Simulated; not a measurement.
# H_i (bond centre, by S) (−1) in a 48-atom cell of LaS2 (P2_1/c), part 2 of 2

Aim: the structure, spin and electronic states of H_i (bond centre, by S) in LaS2 (P2_1/c) with charge −1. The model is a cell of 48 host atoms with 1 H put in.

Plane-wave PAW DFT, PBEsol and LDA; relaxation and single points of a defect supercell at fixed charge in a uniform background.

So far: The structure; Relaxing the atoms, PBEsol.

## Step 2: Relaxing the atoms, PBEsol (continued)

Level of this step: plane-wave PAW DFT, PBEsol; relaxation of all atoms of a defect supercell at fixed charge in a uniform background.

The steps of the relaxation:

| step | energy less that of the first step (eV) | largest force component (eV/Å) |
| --- | --- | --- |
| 1 | 0.0000 | 20.6599 |
| 2 | -5.8968 | 9.8658 |
| 3 | -8.9546 | 3.2443 |
| 4 | -9.7432 | 0.4865 |
| 5 | -9.7937 | 0.1152 |
| 6 | -9.8183 | 0.2030 |
| 7 | -9.8574 | 0.4542 |
| 8 | -9.9353 | 0.6237 |
| 9 | -9.9925 | 0.6410 |
| 10 | -10.1101 | 0.1987 |
| 11 | -10.1398 | 0.2357 |
| 12 | -10.1619 | 0.3346 |
| 13 | -10.1948 | 0.5047 |
| 14 | -10.2438 | 0.5425 |
| 15 | -10.2891 | 0.6574 |
| 16 | -10.2734 | 0.2892 |
| 17 | -10.3256 | 0.1503 |
| 18 | -10.3209 | 0.1190 |
| 19 | -10.3325 | 0.0456 |
| 20 | -10.3340 | 0.0435 |
| 21 | -10.3343 | 0.0132 |

Relaxation steps 16, 18 were tried and not accepted.

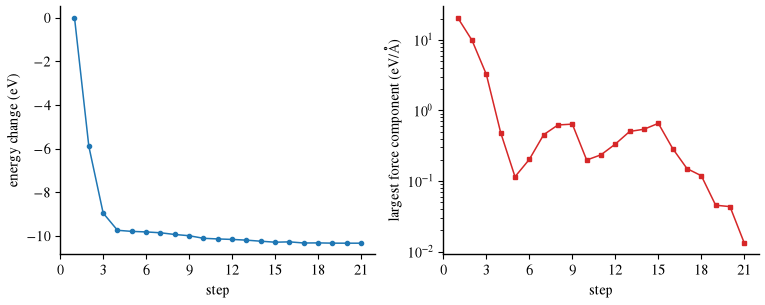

Energy and largest force along the relaxation.

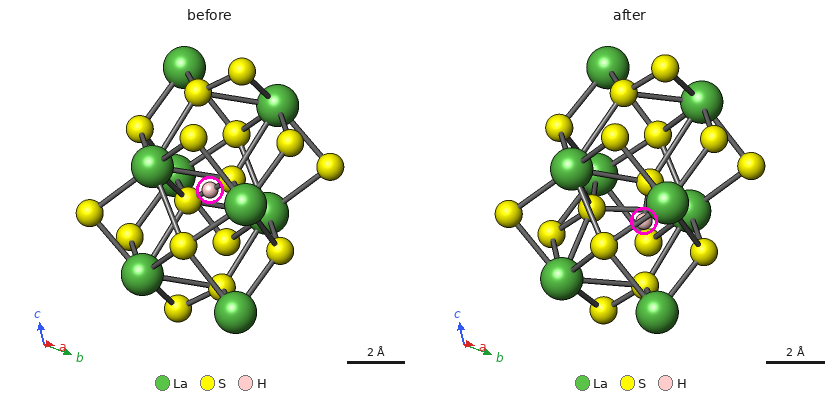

Before and after: the atoms that start within 5 Å of the centre. H49, which moves most, is ringed if it is among them.

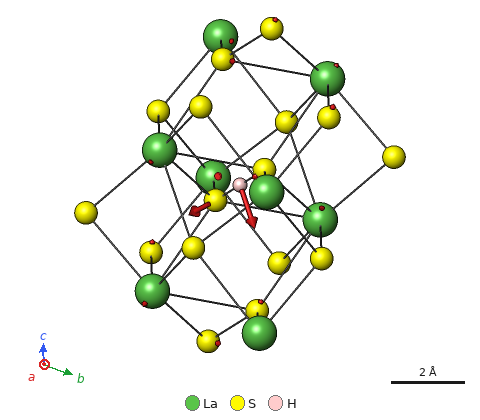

Displacements in the relaxation from the typed sites near the centre, scaled, the mean shift taken out; the longest in the cell stands for 1.26 Å.

The atoms that moved most (Å, from the sites as typed, ahead of the random displacement, the mean shift of all atoms taken out):

```csv
atom,dx,dy,dz,length
H49,-0.372,-0.825,0.869,1.255
S21,-0.032,-0.468,-0.689,0.833
S26,0.011,0.233,0.140,0.272
La7,0.187,-0.034,-0.090,0.210
S29,-0.120,-0.095,-0.065,0.166
S27,0.019,0.155,0.043,0.162
S23,0.025,0.003,0.155,0.157
La3,-0.115,-0.099,0.014,0.153
```

The largest force component ends at 0.0132 eV/Å, within the tolerance of 0.02 eV/Å. The energy fell by 10.33 eV, counted from the randomly displaced start.

Neighbours of H49 at the end:

```csv
atom,distance (Å)
S29,1.396
S21,2.459
S25,2.465
S31,2.527
S41,2.596
La9,2.714
La15,3.309
La1,3.331
```

Among the atoms that came to bonding distance: S19–S21 2.15 Å (from 3.08).

## Step 3: Levels and charges at this geometry

This run also reports how far each state near the gap is spread.

The input, qm1.point/input.yaml:

```yaml
crystal:
  checkpoint: "../qm1.relax.run"
  host: checkpoint
total_charge: -1
basis:
  ecutwfc: 420
  xc_grid: 2
hamiltonian:
  xc: pbesol
kpoints:
  mp_grid: { grid: [1, 1, 1] }
scf:
  occupations: { method: fixed }
  max_iter: 60
output:
  forces: true
  eigenvalues: true
  charged_corrections:
    epsilon: [[8.03, 0.0, 0.07], [0.0, 9.13, 0.0], [0.07, 0.0, 10.73]]
    static_epsilon: [[16.66, 0.0, -0.42], [0.0, 20.71, 0.0], [-0.42, 0.0, 22.39]]
    defect_position: [0.25, 0.25, 0.0]
  eigenstates: { localisation: true }
  populations: true
  band_densities: [{ bands: [v1, v1] }, { bands: [c1, c1] }]
  write_density: true
  write_potential: true
  volumetric_format: npy
checkpoint:
  read: "../qm1.relax.run"
  write: "../qm1.point.run"
  compress: false
  write_wavefunctions: false
  write_every: 100000
```

Launch:

```console
> dft run input.yaml --threads 4 --pin off --max-ram 6594MiB --backend cpu --events-out ev --progress --plain --runs-dir out
```

Numbers of over 12 decimals in the logs are rounded to 6 here.

The log of the run:

```text
[...]
crystal.checkpoint: the structure is that of <dir>, a `relax` run, at its step 21: its result, under pbesol at a charge of -1 e; 49 atoms read, 0 with a starting moment; crystal.structure_sha256 for this input is
La: projections on atomic orbitals take those of the free atom [Kr 4d10] 4f0 5s2 5p6 5d1 6s2, of charge +0.00 (hamiltonian.pseudopotentials.projection_atoms); the dataset's partial waves leave at most 1.9e-5 of an orbital's norm unspanned inside its sphere
[...]
Crystal: 49 atoms, lattice volume = 1065.931 Å³
Basis set: ecut = 420 eV, 20813 PW (Γ), exchange–correlation on 180×180×180 points (8 copies of the dense FFT grid, shifted against one another)
Bands: 234, of which v1, the nominal top of the filled ones, is band 185 counted from 1 (184 counted from 0)
Symmetry: 1 space group operations
[...]
k-points: 1
[...]
Stability of the state it starts from, as read at its close in the unpolarized treatment: not read negative (Ritz values of 1 − χ₀K, real part plus size of imaginary part, from 1.1 to 1.6, by its mixing steps under no symmetry)
[...]
SCF iter   1: F=—  HF=-126994.455329 eV  |F-HF|=—  |Δ(HF+E_count)|=         —  Δρ=7.34e-7  dr2=1.29e-8  ethr=1.10e-11  ⟨swp⟩=3.0  Hψ=572  notcnv=0
[...]
SCF iter   2: F=-126994.455329 eV  HF=-126994.455329 eV  |F-HF|=5.09e-10  |Δ(HF+E_count)|=  5.68e-10  Δρ=3.82e-7  dr2=1.94e-9  ethr=3.49e-12  ⟨swp⟩=8.0  Hψ=1274  notcnv=0
SCF 1 converged in 2 iterations: F = -126994.455329 eV  dr2 = 1.94e-9
[...]
SCF converged after 2 iterations
Free energy (F): -126994.455329 eV
[...]
Internal energy: -126994.455329 eV  (E = F + TS)
E sigma→0 (E₀):  -126994.455329 eV
Fermi energy:    9.923931 eV
[...]
--- Forces (eV/Å), atoms counted from 1 ---
  atom   1  La    -0.00072075     0.00103237     0.00042930
  atom   2  La    -0.00145007     0.00015188     0.00104479
  [... 6 atoms left out ...]
  atom   9  La    -0.00183374    -0.00513815     0.00044258
  [... 11 atoms left out ...]
  atom  21  S      0.00284786     0.00817106     0.00944444
  [... 1 atom left out ...]
  atom  23  S      0.00060490     0.00527860    -0.00566826
  [... 1 atom left out ...]
  atom  25  S     -0.00223691    -0.00576626    -0.00470589
  [... 3 atoms left out ...]
  atom  29  S     -0.01086648    -0.01320623    -0.00464966
  [... 1 atom left out ...]
  atom  31  S      0.00254575     0.00409847     0.00139702
  [... 1 atom left out ...]
  atom  33  S      0.00179556    -0.00041823    -0.00214388
  [... 7 atoms left out ...]
  atom  41  S      0.00906405     0.00391806     0.00172903
  [... 7 atoms left out ...]
  atom  49  H      0.00018790     0.00569754    -0.00366535
  max |Σ_I F_I| component: 4.86e-6 eV/Å
[...]
F Makov-Payne    = n/a  (the rows are of the electrons' constant alone; dft place-levels tells what screens the charge)
[...]
--- Band table (eV) ---
[...]
--- Löwdin populations: 49 sites ---
  site symbol       q [e]
     0     La     10.5949
     1     La     10.6335
  [... 6 atoms left out ...]
     8     La     10.5882
  [... 11 atoms left out ...]
    20      S      6.1095
  [... 1 atom left out ...]
    22      S      6.1071
  [... 1 atom left out ...]
    24      S      6.0728
  [... 3 atoms left out ...]
    28      S      6.1430
  [... 1 atom left out ...]
    30      S      6.0575
  [... 1 atom left out ...]
    32      S      6.2972
  [... 7 atoms left out ...]
    40      S      6.3053
  [... 7 atoms left out ...]
    48      H      0.8902
  spilling = 0.004428 (of n_electrons = 370.000000)
--- Band densities, each state counted as filled ---
  window                                       electrons  max residual (eV)  cut levels
  bands: [v1, v1]                               2.000000            9.6e-10           0
  bands: [c1, c1]                               2.000000             2.3e-5           0
```

Wall time 6.7 s (4 threads of Arm Neoverse V2, shared host); peak memory 1.3 GiB.

States next to the filling edge at the first k-point, on the run's own zero (eigenstates.tsv). The participation number counts the atoms that a state is spread over, of 49; bands count from 0.

```
spin  band  energy (eV)  occupation  participation  largest share on  share
both   179        8.624        2.00           22.4               S21   0.09
both   180        8.761        2.00           19.3               S17   0.14
both   181        9.217        2.00           30.4               S34   0.05
both   182        9.408        2.00           12.4               S30   0.15
both   183        9.605        2.00           13.5               S27   0.15
both   184        9.924        2.00           34.7               La7   0.04
both   185       11.179        0.00           12.4               S28   0.18
both   186       11.264        0.00           22.5               S21   0.12
both   187       11.314        0.00           35.9               La1   0.05
both   188       11.351        0.00           32.4              La12   0.04
both   189       11.534        0.00           22.3               S27   0.09
```

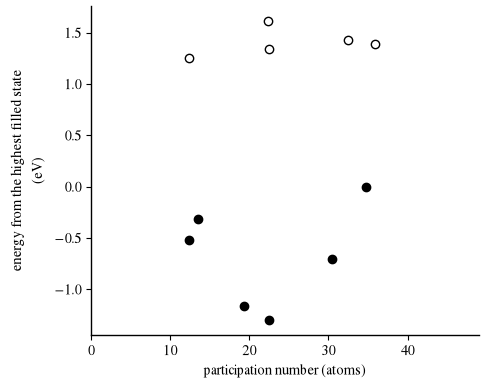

States next to the filling edge at the first k-point: energy against spread. Filled marks are occupied, open marks empty.

Under PBEsol at the zone centre alone, the highest filled state is spread over 35 of 49 atoms, and the lowest empty one, 1.25 eV above it, is spread over 12 of 49 atoms.

Löwdin populations of the atoms near the centre, and their excess over far atoms of the same element, which can also hold differences between inequivalent host sites (the log counts sites from 0):

| atom | distance from the centre (Å) | electrons | excess |
| --- | --- | --- | --- |
| S29 | 0.97 | 6.143 | -0.051 |
| H49 | 1.25 | 0.890 | - |
| S21 | 1.91 | 6.109 | -0.084 |
| La9 | 2.75 | 10.588 | -0.046 |
| La1 | 2.75 | 10.595 | -0.039 |
| S33 | 3.25 | 6.297 | 0.103 |
| S41 | 3.28 | 6.305 | 0.111 |
| S31 | 3.44 | 6.057 | -0.136 |

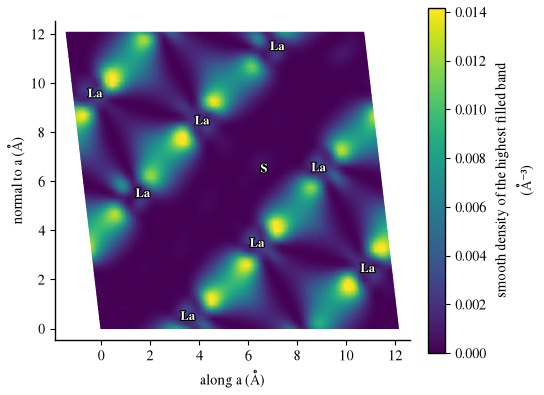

Smooth density of the highest filled band in the ab plane at fractional z = 1.000, through the centre, with atoms of La and S within 0.45 Å of it.

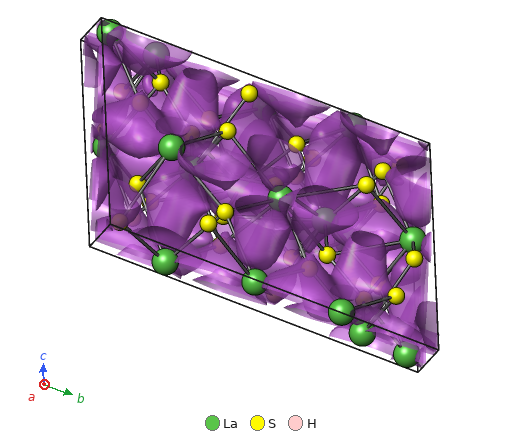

Surface of smooth density of the highest filled band = 0.0032 Å⁻³, which holds about 70 % of the integral of its size.

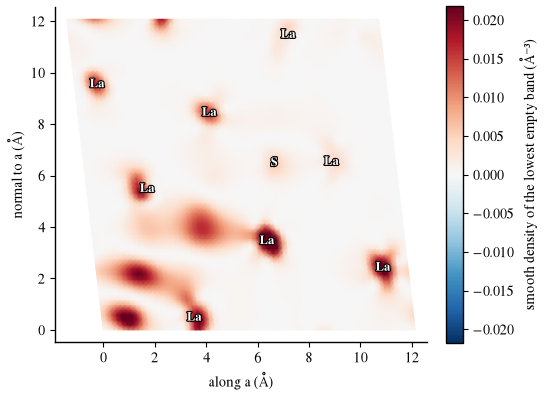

Smooth density of the lowest empty band in the ab plane at fractional z = 1.000, through the centre, with atoms of La and S within 0.45 Å of it.

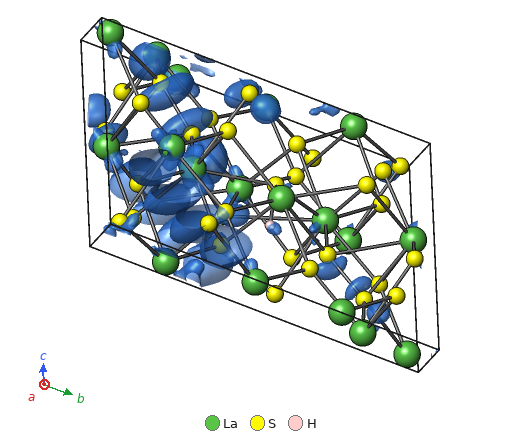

Surfaces of smooth density of the lowest empty band = ±0.012 Å⁻³, which hold about 50 % of the integral of its size. The two colours are the two signs.

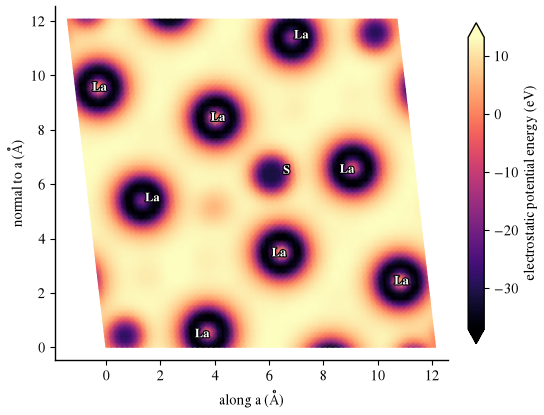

Electrostatic potential energy in the ab plane at fractional z = 1.000, through the centre, with atoms of La and S within 0.45 Å of it. With pseudopotentials it is smooth inside the atoms' cores, unlike the true potential.

## Step 4: Single point, LDA

LDA on the same structure is run to see how far the result rests on the functional, though not on the errors that semilocal functionals share.

The input, qm1.lda/input.yaml:

```yaml
crystal:
  checkpoint: "../qm1.relax.run"
  host: checkpoint
total_charge: -1
basis:
  ecutwfc: 420
  xc_grid: 2
hamiltonian:
  xc: lda
kpoints:
  mp_grid: { grid: [1, 1, 1] }
scf:
  occupations: { method: fermi_dirac, width: 0.01 }
  max_iter: 60
output:
  forces: true
  eigenvalues: true
  charged_corrections:
    epsilon: [[8.03, 0.0, 0.07], [0.0, 9.13, 0.0], [0.07, 0.0, 10.73]]
    static_epsilon: [[16.66, 0.0, -0.42], [0.0, 20.71, 0.0], [-0.42, 0.0, 22.39]]
    defect_position: [0.25, 0.25, 0.0]
checkpoint:
  write: "../qm1.lda.run"
  compress: false
  write_wavefunctions: false
  write_every: 100000
```

The log of the run:

```text
[...]
Crystal: 49 atoms, lattice volume = 1065.931 Å³
Basis set: ecut = 420 eV, 20813 PW (Γ), exchange–correlation on 180×180×180 points (8 copies of the dense FFT grid, shifted against one another)
Bands: 234, of which v1, the nominal top of the filled ones, is band 185 counted from 1 (184 counted from 0)
Symmetry: 1 space group operations
[...]
k-points: 1
[...]
SCF iter   1: F=—  HF=-125142.138350 eV  |F-HF|=—  |Δ(HF+E_count)|=         —  Δρ=7.26e-3  dr2=7.67e-1  ethr=1.77e-3  ⟨swp⟩=9.0  Hψ=1244  notcnv=0  defer=16
[...]
SCF iter   3: F=—  HF=-125141.965239 eV  |F-HF|=—  |Δ(HF+E_count)|=   2.93e-2  Δρ=9.83e-4  dr2=1.21e-2  ethr=3.89e-5  ⟨swp⟩=3.0  Hψ=286  notcnv=0  defer=25
[...]
Internal energy: -125141.962851 eV  (E = F + TS)
E sigma→0 (E₀):  -125141.962851 eV
Fermi energy:    10.390553 eV
[...]
--- Forces (eV/Å), atoms counted from 1 ---
  atom   1  La    -0.00071839     0.00416283     0.00279890
  atom   2  La     0.00783850     0.00084386     0.00034013
  [... 6 atoms left out ...]
  atom   9  La     0.00735141    -0.00403340     0.00472341
  [... 11 atoms left out ...]
  atom  21  S     -0.00352095    -0.00618353    -0.02088201
  [... 1 atom left out ...]
  atom  23  S      0.00022780     0.04201801     0.03187662
  [... 1 atom left out ...]
  atom  25  S     -0.01108296    -0.03855688     0.03264616
  [... 3 atoms left out ...]
  atom  29  S     -0.01765268    -0.00731196    -0.00927350
  [... 1 atom left out ...]
  atom  31  S      0.00379275    -0.02560097    -0.02394167
  [... 1 atom left out ...]
  atom  33  S      0.01291163     0.00163339    -0.00614601
  [... 7 atoms left out ...]
  atom  41  S      0.01025406    -0.00127496     0.00179979
  [... 7 atoms left out ...]
  atom  49  H     -0.00498978    -0.02394586    -0.00233024
  max |Σ_I F_I| component: 1.68e-5 eV/Å
[...]
--- Band table (eV) ---
[...]
[key lines of the parts left out:]
SCF converged after 8 iterations
Free energy (F): -125141.962851 eV
```

Wall time 8.5 s (4 threads); peak memory 1.2 GiB; 31 s of CPU time.

Under LDA at the zone centre alone the largest force component on this structure is 0.05 eV/Å. Filled and empty levels lie 1.24 eV apart, against 1.25 eV under PBEsol at the same k-points.

From the caveats of place-levels on the PBEsol run of this state at the zone centre alone, each cut to its opening words:

- charge −1: how wide its charge is, is not read beside other atoms or cores, and a band state would take no correction
- charge −1: its only k-point is the zone centre, where a defect's energies can be off by tenths of an eV or more
- charge −1: a band-filling correction moves a carrier to the host's band edge, which changes its energy by -0.061 eV
- charge −1: its alignment with the host at atomic sites is doubtful: the mean over the far sites moves by -0.1004 eV from their farther parts to their nearer, more than [...]
- charge −1: the far atoms show a dipole or second moment of the defect's charge, for which the correction takes or leaves out 1.297 eV: further moments aren't read, and [...]
- charge −1: its displacements don't fall off away from the defect: farther atoms stand 0.068 Å off the host's places

## Step 5: What came out

| Property | Result |
| --- | --- |
| charge | −1 |
| total moment | none, the run has no spin polarisation |
| energy gained in the first finished relaxation of this state as set up | 10.33 eV, from the start as set up |
| largest displacement from the places given at the start (PBEsol) | 1.26 Å |
| neighbours of H49 (PBEsol) | S 1.40, S 2.46, S 2.46, S 2.53, S 2.60, La 2.71 Å |
| highest filled state at the first k-point | spread over 35 of 49 atoms |
| lowest empty state at the first k-point | 1.25 eV above it, spread over 12 of 49 atoms |

In words: At charge −1 the cell relaxes by 10.33 eV from its start (a figure that depends in part on that start) in its first finished relaxation; after the last one (PBEsol) atoms stand up to 1.26 Å from the places given at the start; at the first k-point the highest filled state is spread over 35 of 49 atoms and the lowest empty one lies 1.25 eV above it. place-levels (PBEsol) holds charge −1 at 0 μB, and puts (0/−1) at 0.47 eV (with band filling) above the valence top, with a gap of 0.42 eV. The energy fell by 10.334 eV from the randomly displaced start; against the sites as typed, H49 ends farthest off, by 1.26 Å, once the mean shift is taken out. H49 ends 1.25 Å from where it was put, so the defect's name tells the start alone. Under PBEsol at the zone centre alone, the place-levels run that reads this state adds a band-filling term of -0.06 eV, which it does where it finds carriers beyond a band edge of the host. Under LDA at the zone centre alone, the place-levels run that reads this state adds a band-filling term of -0.07 eV, which it does where it finds carriers beyond a band edge of the host. Limits: sampling at the zone centre alone can move energies of charged and open-shell states by tenths of an eV or more in cells of this size; the images are only 8.1 Å apart; PBEsol makes the gap too small and tends to spread out bound carriers; spin–orbit coupling, which can matter with heavy atoms, is left out.

[Logs are printed without paths, hosts, clocks, repeated set-up lines and the standing remarks that a program may print on its own settings, such as how far it seeks lower states.]

[Hosts, paths, dates, database ids (printed as entryN), source tags and the programs' standing remarks are cut or masked in the printed files.]

[A defect's name tells the site on which it was built; relaxed atoms can leave that site.]

[For some hosts the program warned that the k-mesh of the response run may be too coarse for force constants and the static dielectric constant; such warnings are not shown here.]
